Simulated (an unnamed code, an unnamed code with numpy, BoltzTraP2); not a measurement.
# Carriers in Mg2NCl, part 2 of 3

How do electrons and holes move in Mg2NCl? Find the band edges, their curvature and the transport coefficients against doping.

unnamed code; DFT PBEsol, scalar-relativistic, plane waves, PAW.

So far, gap on the ground-state mesh (eV): step 2 (a first look on a coarse mesh) 2.17; step 3 (relaxing cell and atoms, k-mesh 9×9×9, smearing width 0.02 eV) 2.36. The relaxed cell has a = 3.287, c = 17.796 Å (conventional setting).

## (5) Bands over the whole zone

A mesh of 18×18×18 points at fixed density shows where the extrema lie and feeds the interpolation.

Input file input.yaml:

```yaml
crystal:
  lattice:
    - [1.6434965372, 0.9488730034, 5.9319322633]
    - [-1.6434965372, 0.9488730034, 5.9319322633]
    - [0.0, -1.8977465011, 5.9319321842]
  atoms:
    - { symbol: Mg, position: [0.2231994051, 0.2231994051, 0.2231994051] }
    - { symbol: Mg, position: [0.7768005949, 0.7768005949, 0.7768005949] }
    - { symbol: "N", position: [0.5, 0.5, 0.5] }
    - { symbol: Cl, position: [1.0, 0.0, 0.0] }
kpoints:
  mp_grid: { grid: [9, 9, 9] }
  band_path:
    path:
      - [[0.0, 0.0, 0.0], [0.5, 0.5, 0.5], [0.81627515, 0.18372485, 0.5]]
      - [[0.5, -0.18372485, 0.18372485], [0.5, 0.0, 0.0], [0.0, 0.0, 0.0], [0.34186242, -0.34186242, 0.0]]
      - [[0.65813758, 0.0, 0.34186242], [0.5, 0.0, 0.5], [0.0, 0.0, 0.0]]
    npoints: 8
hamiltonian:
  xc: pbesol
scf:
  occupations: { method: gaussian, width: 0.01 }
  n_extra_bands: 10
output:
  eigenvalues: true
  boltztrap: { nscf_kmesh: [18, 18, 18] }
checkpoint:
  read: start.run
  write: ck
  compress: false
  write_wavefunctions: false
  write_every: 100000
```

Started as:

```
$ dft run input.yaml --threads 2 --pin off --max-ram 5120MiB --backend cpu --events-out ev --progress --plain --runs-dir out
```

Numbers of over 12 decimals in the logs are rounded to 6 here.

Log:

```text
Warning: checkpoint.read: basis.xc_grid differs: saved 2, current 1 (points along each axis for each point of the dense box; where the key is left out runs that use forces, runs that use the stress, dielectric runs by a finite field, finite-displacement phonons, runs of phonons.displacement_patterns under a GGA or a meta-GGA, phonons by method: dfpt, dielectric runs by the response, runs on support functions, runs on [...]
[...]
Crystal: 4 atoms, lattice volume = 55.504 Å³
Basis set: ecut = 420 eV, 1099 PW (Γ), FFT grids on a1−a3, a2−a3, a3
Bands: 26, of which v1, the nominal top of the filled ones, is band 16 counted from 1 (15 counted from 0)
Symmetry: 12 space group operations
[...]
k-points: 85 of 729
[...]
SCF iter   6: F=-5268.257274 eV  HF=-5268.257274 eV  |F-HF|=9.09e-13  |Δ(HF+E_count)|=    0.00e0  Δρ=4.95e-8  dr2=5.10e-13  ethr=1.00e-12  ⟨swp⟩=1.0  Hψ=4760  notcnv=0
SCF 1 converged in 6 iterations: F = -5268.257274 eV  dr2 = 5.10e-13
[...]
NSCF: frozen V_eff on 59 k-points
[...]
SCF converged after 6 iterations
Free energy (F): -5268.257274 eV
[...]
Internal energy: -5268.257274 eV  (E = F + TS)
E sigma→0 (E₀):  -5268.257274 eV
Fermi energy:    8.813771 eV
[...]
--- Band table (eV; the first three rows and the last of 85) ---
  k-point 0: bands = [... 12 lower, 5.2669, 6.6140, 7.6345, 7.6345, 9.9931, 12.9121, 16.2546, 16.4224, ... 6 higher]
  k-point 1: bands = [... 12 lower, 5.1534, 6.5883, 6.9063, 7.5263, 10.6680, 13.5302, 15.4145, 16.3934, ... 6 higher]
  k-point 2: bands = [... 12 lower, 4.8853, 5.5971, 6.5354, 7.2716, 11.7813, 13.7346, 14.8419, 15.1181, ... 6 higher]
  k-point 84: bands = [... 12 lower, 5.1601, 5.3220, 7.0397, 7.5079, 12.7370, 13.0070, 14.5461, 15.4751, ... 6 higher]
```

Elapsed: 12 s, on 2 threads of Arm Neoverse V2, shared host; peak memory 0.57 GiB.

Electronic bands along the path, in eV, zero at the Fermi level of the run; v1 is the highest filled band, c1 the lowest empty one:

| point | v4 | v3 | v2 | v1 | c1 | c2 | c3 | c4 |
| --- | --- | --- | --- | --- | --- | --- | --- | --- |
| Γ | -3.55 | -2.20 | -1.18 | -1.18 | 1.18 | 4.10 | 7.44 | 7.61 |
| T | -3.54 | -3.54 | -1.21 | -1.21 | 3.54 | 3.72 | 5.83 | 7.16 |
| H2 | -5.98 | -3.92 | -3.77 | -2.18 | 3.42 | 3.86 | 5.23 | 6.60 |
| jump to H0 | -5.98 | -3.92 | -3.77 | -2.18 | 3.42 | 3.86 | 5.23 | 6.60 |
| L | -5.17 | -4.40 | -2.73 | -1.98 | 3.12 | 4.69 | 4.96 | 6.17 |
| Γ | -3.55 | -2.20 | -1.18 | -1.18 | 1.18 | 4.10 | 7.44 | 7.61 |
| S0 | -5.98 | -4.00 | -3.75 | -2.20 | 3.37 | 4.34 | 4.80 | 6.75 |
| jump to S2 | -5.98 | -4.00 | -3.75 | -2.20 | 3.37 | 4.34 | 4.80 | 6.75 |
| F | -4.42 | -4.23 | -2.01 | -1.92 | 1.98 | 2.77 | 4.04 | 7.58 |
| Γ | -3.55 | -2.20 | -1.18 | -1.18 | 1.18 | 4.10 | 7.44 | 7.61 |

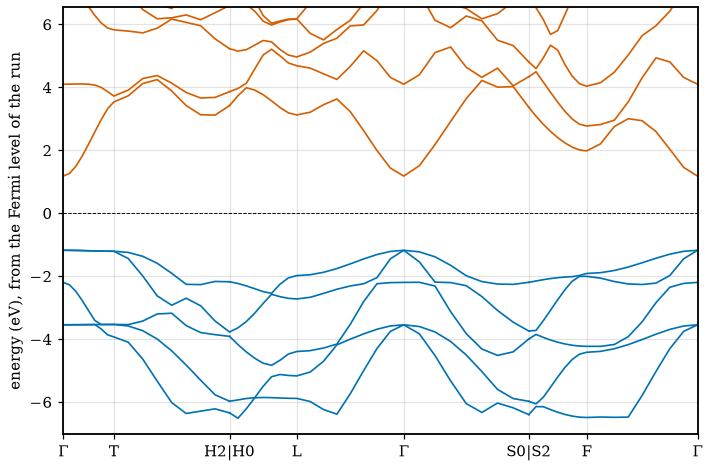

Electronic bands along the path; lines of filled and empty bands in two colours.

On this path the gap is direct, 2.36 eV, with the valence top at Γ and the conduction bottom at Γ.

## (6) Curvature at the band edges

The curvature is taken from levels at small steps around each extremum, in 13 directions and at two step lengths.

input.yaml, the sections that differ from step 5:

```yaml
kpoints:
  mp_grid: { grid: [9, 9, 9] }
output:
  eigenvalues: true
  eigenstates:
    kpoints:
      - [0.0, 0.0, 0.0]
      - [0.002092565, -0.002092565, 0.0]
      - [0.001208143, 0.001208143, -0.002416286]
      - [0.007552771, 0.007552771, 0.007552771]
      - [0.002333953, -0.000625381, -0.001708572]
      - [0.000625381, -0.002333953, 0.001708572]
      - [0.006820282, 0.003860949, 0.005340615]
      - [-0.003860949, -0.006820282, -0.005340615]
      [... 151 more points cut here ...]
# crystal, hamiltonian, scf, checkpoint: as in step 5
```

Log:

```text
[...]
Crystal: 4 atoms, lattice volume = 55.504 Å³
Basis set: ecut = 420 eV, 1099 PW (Γ), FFT grids on a1−a3, a2−a3, a3
Bands: 26, of which v1, the nominal top of the filled ones, is band 16 counted from 1 (15 counted from 0)
Symmetry: 12 space group operations
[...]
k-points: 85 of 729
[...]
SCF iter   6: F=-5268.257274 eV  HF=-5268.257274 eV  |F-HF|=9.09e-13  |Δ(HF+E_count)|=    0.00e0  Δρ=4.95e-8  dr2=5.10e-13  ethr=1.00e-12  ⟨swp⟩=1.0  Hψ=4760  notcnv=0
SCF 1 converged in 6 iterations: F = -5268.257274 eV  dr2 = 5.10e-13
[...]
SCF converged after 6 iterations
Free energy (F): -5268.257274 eV
[...]
Internal energy: -5268.257274 eV  (E = F + TS)
E sigma→0 (E₀):  -5268.257274 eV
Fermi energy:    8.813771 eV
[...]
--- Band table (eV; the first three rows and the last of 85) ---
  k-point 0: bands = [... 12 lower, 5.2669, 6.6140, 7.6345, 7.6345, 9.9931, 12.9121, 16.2546, 16.4224, ... 6 higher]
  k-point 1: bands = [... 12 lower, 5.1534, 6.5883, 6.9063, 7.5263, 10.6680, 13.5302, 15.4145, 16.3934, ... 6 higher]
  k-point 2: bands = [... 12 lower, 4.8853, 5.5971, 6.5354, 7.2716, 11.7813, 13.7346, 14.8419, 15.1181, ... 6 higher]
  k-point 84: bands = [... 12 lower, 5.1601, 5.3220, 7.0397, 7.5079, 12.7370, 13.0070, 14.5461, 15.4751, ... 6 higher]
```

Run time: 4.8 s. Hardware: 2 threads; peak memory 0.36 GiB.

Numbers from this step:

```yaml
gap: 2.359 eV
least_direct_gap_at_the_extrema: 2.359 eV
```

Principal masses from central differences at 0.008 and 0.03 1/Å; none where several bands meet, where no mass tensor could be fitted or where the gap at the point is too small for a parabola. Band extrema:

| band | point | k1 | k2 | k3 | valleys in the zone | degeneracy | E - E_VBM (eV) | direct gap there (eV) | m1 (m_e) | m2 (m_e) | m3 (m_e) | DOS mass of one valley (m_e) | conductivity mass (m_e) | non-parabolicity (1/eV) |
| --- | --- | --- | --- | --- | --- | --- | --- | --- | --- | --- | --- | --- | --- | --- |
| conduction | Γ | 0 | 0 | 0 | 1 | 1 | 2.359 | 2.359 | 0.195 | 0.265 | 0.265 | 0.239 | 0.236 | - |
| conduction | F | 0 | -0.5 | -0.5 | 3 | 1 | 3.159 | 3.895 | 0.286 | 0.67 | 0.675 | 0.506 | 0.464 | - |
| valence | Γ | 0 | 0 | 0 | 1 | 2 | 0 | 2.359 | - | - | - | - | - | - |

Cartesian directions of the cell. Directional masses, by row:

| band | point | branch from the edge | offset from the edge (eV) | m along 100 (m_e) | m along 010 (m_e) | m along 001 (m_e) | m along 110 (m_e) | m along 101 (m_e) | m along 011 (m_e) | m along 111 (m_e) |
| --- | --- | --- | --- | --- | --- | --- | --- | --- | --- | --- |
| conduction | Γ | 1 | 0 | 0.265 | 0.265 | 0.195 | 0.265 | 0.224 | 0.224 | 0.236 |
| conduction | F | 1 | 0 | 0.468 | 0.588 | 0.38 | 0.436 | 0.656 | 0.598 | 0.665 |
| valence | Γ | 1 | 0 | 2.08 | 2.06 | 15 | 2.08 | 3.67 | 4.64 | 2.65 |
| valence | Γ | 2 | 0 | 0.24 | 0.24 | 15 | 0.24 | 0.471 | 0.461 | 0.361 |

The band alignment (eV, zero at the valence-band maximum):

|  | energy (eV) |
| --- | --- |
| conduction Γ | 2.36 |
| conduction F | 3.16 |
| valence Γ | 0.00 |
| valence Γ | 0.00 |

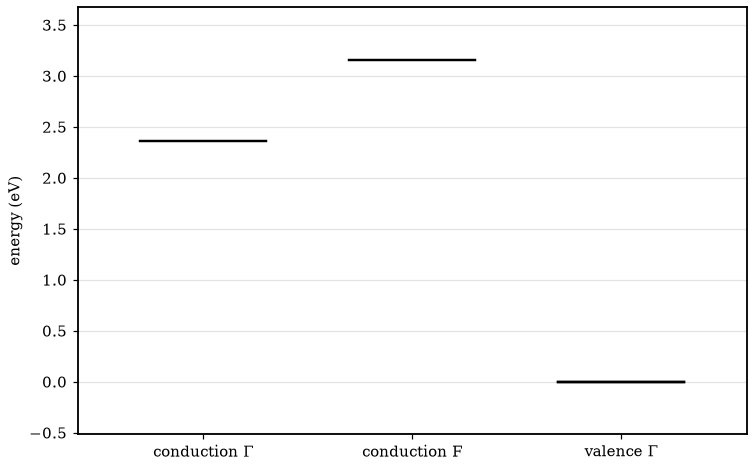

Band alignment.

The refined gap is 2.359 eV, within a few meV of the value on the ground-state mesh.

## (7) Transport from the interpolated bands

The bands are interpolated by star functions and summed on a fine mesh. With rigid bands and one relaxation time τ, the Seebeck coefficient is free of τ and the conductivities scale with it.

This step: DFT PBEsol, scalar-relativistic, plane waves, PAW (unnamed code with numpy post-processing).

Numbers from this step:

```
hole density-of-states mass at 300 K     : 4.93 m_e, all valleys
electron density-of-states mass at 300 K : 0.242 m_e, all valleys; rough where light
gap used                                 : 2.359 eV
```

Rigid bands, constant relaxation time; rows that the mesh does not resolve are left out; y agrees with x. Transport, by row, the first 40 of 47 rows:

| T (K) | doping (cm^-3, + holes) | mu - E_VBM (eV) | S x (uV/K) | S z (uV/K) | sigma/tau x (1/(Ω m s)) | sigma/tau z (1/(Ω m s)) | kappa_e/tau x (W/(m K s)) | kappa_e/tau z (W/(m K s)) | S² sigma/tau x (W/(m K² s)) | S² sigma/tau z (W/(m K² s)) | R_H, B along z (cm³/C) | Lorenz number (1e-8 V²/K²) | conductivity mass (m_e) | minority/majority carriers | mean S with tau ~ 1/DOS (uV/K) |
| --- | --- | --- | --- | --- | --- | --- | --- | --- | --- | --- | --- | --- | --- | --- | --- |
| 300 | -1.00e21 | 3.277 | -26.3 | -25.4 | 5.30e19 | 8.53e19 | 3.93e14 | 6.33e14 | 3.66e10 | 5.49e10 | -0.00614 | 2.47 | 0.442 | 2.40e-56 | 6.1 |
| 300 | -3.00e20 | 2.912 | -18.7 | -20.1 | 2.07e19 | 3.21e19 | 1.50e14 | 2.34e14 | 7.26e9 | 1.29e10 | -0.0208 | 2.42 | 0.345 | 1.10e-49 | -6.7 |
| 300 | -1.00e20 | 2.649 | -36.1 | -37.4 | 8.29e18 | 1.22e19 | 5.91e13 | 8.70e13 | 1.08e10 | 1.70e10 | -0.0625 | 2.38 | 0.294 | 8.60e-45 | -18.5 |
| 300 | -3.00e19 | 2.493 | -74.7 | -76.5 | 2.78e18 | 3.94e18 | 1.86e13 | 2.66e13 | 1.55e10 | 2.31e10 | -0.209 | 2.24 | 0.267 | 1.20e-41 | -46.1 |
| 300 | -1.00e19 | 2.418 | -134.6 | -136.6 | 9.74e17 | 1.36e18 | 5.99e12 | 8.42e12 | 1.77e10 | 2.54e10 | -0.626 | 2.05 | 0.255 | 6.70e-40 | -97 |
| 300 | -3.00e18 | 2.367 | -221.5 | -224.3 | 3.00e17 | 4.14e17 | 1.73e12 | 2.41e12 | 1.47e10 | 2.08e10 | -2.09 | 1.93 | 0.25 | 1.60e-38 | -178.2 |
| 300 | -1.00e18 | 2.333 | -310.7 | -313.8 | 1.01e17 | 1.39e17 | 5.66e11 | 7.86e11 | 9.74e9 | 1.36e10 | -6.25 | 1.88 | 0.248 | 1.80e-37 | -264.9 |
| 300 | -1.00e17 | 2.271 | -506.6 | -509.7 | 1.01e16 | 1.39e16 | 5.61e10 | 7.78e10 | 2.60e9 | 3.61e9 | -62.5 | 1.85 | 0.247 | 1.90e-35 | -459.4 |
| 300 | 1.00e17 | 0.2047 | 889 | 812.5 | 2.30e15 | 4.95e13 | 1.08e10 | 1.25e8 | 1.81e9 | 32700000 | 143 | 1.56 | 1.82 | 2.00e-35 | 865.8 |
| 300 | 1.00e18 | 0.1452 | 690.6 | 614.1 | 2.30e16 | 4.95e14 | 1.08e11 | 1.25e9 | 1.09e10 | 1.87e8 | 14.3 | 1.56 | 1.82 | 2.00e-37 | 667.4 |
| 300 | 3.00e18 | 0.1167 | 596 | 519.4 | 6.88e16 | 1.48e15 | 3.23e11 | 3.75e9 | 2.45e10 | 4.00e8 | 4.77 | 1.56 | 1.82 | 2.20e-38 | 572.9 |
| 300 | 1.00e19 | 0.0854 | 492.3 | 415.7 | 2.29e17 | 4.90e15 | 1.08e12 | 1.25e10 | 5.56e10 | 8.47e8 | 1.43 | 1.56 | 1.82 | 1.90e-39 | 469.5 |
| 300 | 3.00e19 | 0.0563 | 397.9 | 321.2 | 6.88e17 | 1.44e16 | 3.25e12 | 3.75e10 | 1.09e11 | 1.49e9 | 0.477 | 1.57 | 1.82 | 2.10e-40 | 376 |
| 300 | 1.00e20 | 0.0229 | 295.1 | 218 | 2.29e18 | 4.48e16 | 1.09e13 | 1.24e11 | 1.99e11 | 2.13e9 | 0.142 | 1.59 | 1.83 | 1.70e-41 | 275.8 |
| 300 | 3.00e20 | -0.0122 | 202.7 | 125.5 | 6.84e18 | 1.11e17 | 3.39e13 | 3.68e11 | 2.81e11 | 1.75e9 | 0.047 | 1.65 | 1.84 | 1.50e-42 | 189.3 |
| 300 | 1.00e21 | -0.0685 | 106.9 | 39.8 | 2.24e19 | 2.09e17 | 1.27e14 | 1.15e12 | 2.57e11 | 3.31e8 | 0.0138 | 1.88 | 1.88 | 5.00e-44 | 101.7 |
| 600 | -1.00e21 | 3.264 | -48.9 | -47.5 | 5.27e19 | 8.48e19 | 8.16e14 | 1.30e15 | 1.26e11 | 1.91e11 | -0.00616 | 2.57 | 0.445 | 2.70e-28 | 25 |
| 600 | -3.00e20 | 2.905 | -38.1 | -41 | 2.05e19 | 3.19e19 | 2.97e14 | 4.63e14 | 2.97e10 | 5.36e10 | -0.0209 | 2.42 | 0.348 | 9.20e-25 | -12.2 |
| 600 | -1.00e20 | 2.64 | -70.7 | -73.5 | 8.15e18 | 1.20e19 | 1.09e14 | 1.63e14 | 4.08e10 | 6.49e10 | -0.0627 | 2.24 | 0.299 | 4.60e-22 | -39.1 |
| 600 | -3.00e19 | 2.476 | -134.3 | -137.2 | 2.69e18 | 3.86e18 | 3.28e13 | 4.78e13 | 4.85e10 | 7.27e10 | -0.209 | 2.05 | 0.275 | 3.70e-20 | -92.6 |
| 600 | -1.00e19 | 2.384 | -212.6 | -215.6 | 9.31e17 | 1.32e18 | 1.07e13 | 1.54e13 | 4.21e10 | 6.13e10 | -0.628 | 1.93 | 0.266 | 6.60e-19 | -165.5 |
| 600 | -3.00e18 | 2.308 | -309.6 | -312.9 | 2.84e17 | 4.00e17 | 3.16e12 | 4.54e12 | 2.72e10 | 3.91e10 | -2.09 | 1.87 | 0.262 | 9.50e-18 | -260.1 |
| 600 | -1.00e18 | 2.248 | -402.3 | -405.6 | 9.50e16 | 1.34e17 | 1.05e12 | 1.50e12 | 1.54e10 | 2.20e10 | -6.28 | 1.85 | 0.261 | 9.20e-17 | -351.9 |
| 600 | -1.00e17 | 2.127 | -599.8 | -603.1 | 9.52e15 | 1.34e16 | 1.04e11 | 1.50e11 | 3.42e9 | 4.86e9 | -62.8 | 1.84 | 0.261 | 9.50e-15 | -549 |
| 600 | 1.00e17 | 0.4576 | 954.4 | 883.6 | 2.24e15 | 2.62e13 | 2.02e10 | 1.81e8 | 2.04e9 | 20500000 | 137 | 1.51 | 1.88 | 9.60e-15 | 943.1 |
| 600 | 1.00e18 | 0.3385 | 756 | 685.2 | 2.24e16 | 2.62e14 | 2.02e11 | 1.81e9 | 1.28e10 | 1.23e8 | 13.7 | 1.51 | 1.88 | 9.50e-17 | 744.7 |
| 600 | 3.00e18 | 0.2817 | 661.3 | 590.6 | 6.70e16 | 7.86e14 | 6.07e11 | 5.44e9 | 2.93e10 | 2.74e8 | 4.57 | 1.51 | 1.88 | 1.10e-17 | 650.1 |
| 600 | 1.00e19 | 0.2192 | 557.6 | 486.9 | 2.24e17 | 2.61e15 | 2.02e12 | 1.81e10 | 6.95e10 | 6.19e8 | 1.37 | 1.51 | 1.88 | 9.50e-19 | 546.4 |
| 600 | 3.00e19 | 0.1618 | 462.9 | 392.4 | 6.70e17 | 7.75e15 | 6.08e12 | 5.45e10 | 1.44e11 | 1.19e9 | 0.457 | 1.51 | 1.88 | 1.00e-19 | 451.9 |
| 600 | 1.00e20 | 0.0975 | 359.4 | 289.5 | 2.23e18 | 2.50e16 | 2.04e13 | 1.83e11 | 2.88e11 | 2.09e9 | 0.137 | 1.53 | 1.88 | 9.00e-21 | 348.8 |
| 600 | 3.00e20 | 0.0347 | 265.3 | 197.6 | 6.67e18 | 6.81e16 | 6.27e13 | 5.56e11 | 4.70e11 | 2.66e9 | 0.0453 | 1.56 | 1.89 | 8.90e-22 | 255.8 |
| 600 | 1.00e21 | -0.0497 | 164.2 | 108.4 | 2.20e19 | 1.70e17 | 2.25e14 | 1.92e12 | 5.93e11 | 2.00e9 | 0.0134 | 1.7 | 1.91 | 5.20e-23 | 156.8 |
| 900 | -3.00e20 | 2.891 | -61.3 | -65.1 | 2.02e19 | 3.14e19 | 4.56e14 | 7.10e14 | 7.58e10 | 1.33e11 | -0.021 | 2.51 | 0.353 | 2.50e-16 | -16.4 |
| 900 | -1.00e20 | 2.625 | -102.7 | -106.8 | 7.93e18 | 1.18e19 | 1.53e14 | 2.33e14 | 8.37e10 | 1.34e11 | -0.063 | 2.17 | 0.306 | 2.30e-14 | -60.4 |
| 900 | -3.00e19 | 2.446 | -179 | -183 | 2.58e18 | 3.75e18 | 4.54e13 | 6.77e13 | 8.28e10 | 1.26e11 | -0.21 | 1.98 | 0.284 | 7.80e-13 | -130.3 |
| 900 | -1.00e19 | 2.332 | -263.8 | -267.8 | 8.87e17 | 1.28e18 | 1.49e13 | 2.21e13 | 6.18e10 | 9.15e10 | -0.63 | 1.89 | 0.277 | 1.00e-11 | -212 |
| 900 | -3.00e18 | 2.229 | -363.8 | -367.8 | 2.69e17 | 3.85e17 | 4.45e12 | 6.57e12 | 3.56e10 | 5.22e10 | -2.1 | 1.86 | 0.275 | 1.30e-10 | -310.7 |
| 900 | -1.00e18 | 2.14 | -457.3 | -461.4 | 9.00e16 | 1.29e17 | 1.48e12 | 2.19e12 | 1.88e10 | 2.74e10 | -6.3 | 1.85 | 0.274 | 1.20e-9 | -403.8 |
| 900 | -1.00e17 | 1.96 | -655.3 | -659.3 | 9.02e15 | 1.29e16 | 1.48e11 | 2.18e11 | 3.87e9 | 5.60e9 | -63 | 1.85 | 0.273 | 1.20e-7 | -601.5 |
| 900 | 1.00e17 | 0.7254 | 992.1 | 945.4 | 2.19e15 | 1.93e13 | 2.98e10 | 3.82e8 | 2.16e9 | 17200000 | 132 | 1.52 | 1.92 | 1.20e-7 | 980.9 |

Mean of the diagonal. The Seebeck coefficient by p-type doping:

| p-type doping (cm^-3) | 300 K (μV/K) | 600 K (μV/K) | 900 K (μV/K) |
| --- | --- | --- | --- |
| 1.0e17 | 864 | 931 | 976 |
| 1.0e18 | 665 | 732 | 778 |
| 3.0e18 | 570 | 638 | 684 |
| 1.0e19 | 467 | 534 | 580 |
| 3.0e19 | 372 | 439 | 485 |
| 1.0e20 | 269 | 336 | 382 |
| 3.0e20 | 177 | 243 | 289 |
| 1.0e21 | 84.5 | 146 | 192 |

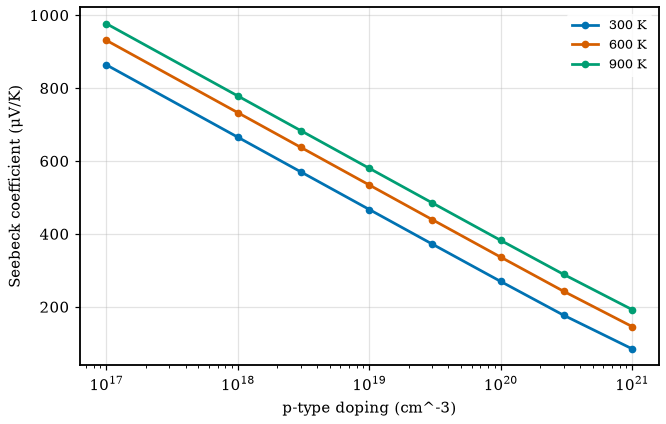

Seebeck coefficient against p-type doping.

The density of states has structure finer than the step of the table below, so its rows give means over 0.5 eV, whole bins alone (the curve runs from -1.5 to 3.84 eV). Peaks (eV: height): -1.02: 6.56.

The density of states by energy, zero at the valence-band maximum; means over each step:

| energy (eV) | density of states (states/eV/cell) |
| --- | --- |
| -1.0 | 3.68 |
| -0.5 | 1.38 |
| 0.0 | 0.473 |
| 0.5 | 0 |
| 1.0 | 0 |
| 1.5 | 0 |
| 2.0 | 0 |
| 2.5 | 0.0179 |
| 3.0 | 0.0786 |
| 3.5 | 0.413 |

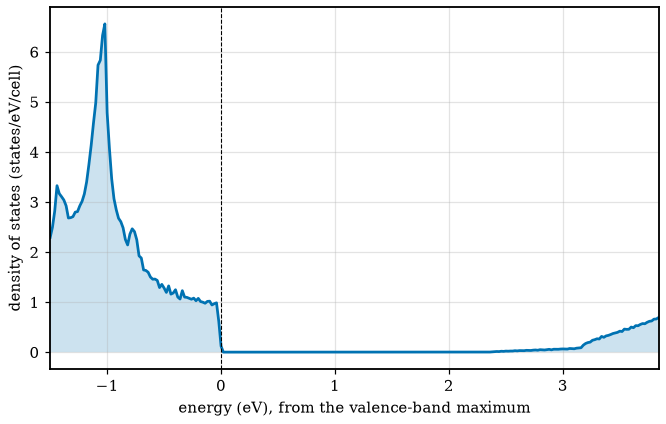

Density of states, plotted against energy.

Settings: bands on 18×18×18 points, 3234 star functions (5 a point), sums on 120×120×120; no shift of the gap.

The thermal density-of-states mass of electrons, 0.24 mₑ, agrees with 0.24 mₑ from the curvature and the valley count.

(Continued in part 3 of 3.)

[Launcher and loader lines and one remark on files are left out of these logs.]

[Logs are printed without paths, hosts, clocks, repeated set-up lines and the standing remarks that a program may print on its own settings, such as how far it seeks lower states.]

[Hosts, paths, dates, database ids (printed as entryN), source tags and the programs' standing remarks are cut or masked in the printed files.]
